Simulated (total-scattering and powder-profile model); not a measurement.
# KFeSe₂: the same G(r) from short and from long data

KFeSe₂, monoclinic, space group C2/c (No. 15); a = 7.334 Å, b = 11.481 Å, c = 5.550 Å and β = 112.4° (computed by DFT). G(r) was computed from the structure for neutrons, with the data cut at Q = 8 and 35 Å⁻¹.

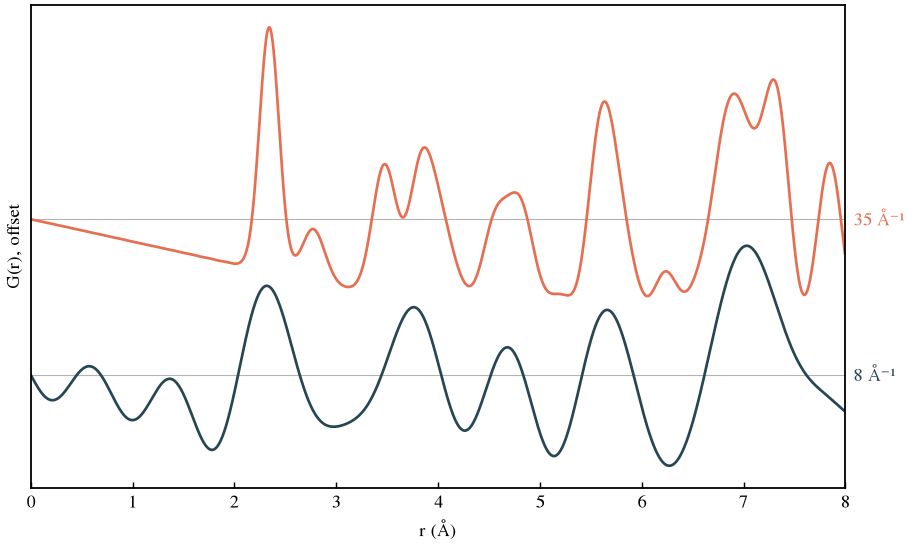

Two distances can be told apart only if they differ by about π/Q_max, which is 0.39 Å at 8 Å⁻¹ and 0.09 Å at 35 Å⁻¹. Thermal motion sets another limit: the pairs at the first distance alone give a peak about 0.22 Å wide, however far the data go. The cut also leaves ripples around every peak, with a period of about 2π/Q_max, 0.79 Å in the lowest curve. They are no distances, though they look like small peaks. Whether KFeSe₂ takes this structure at room conditions isn't tested here.
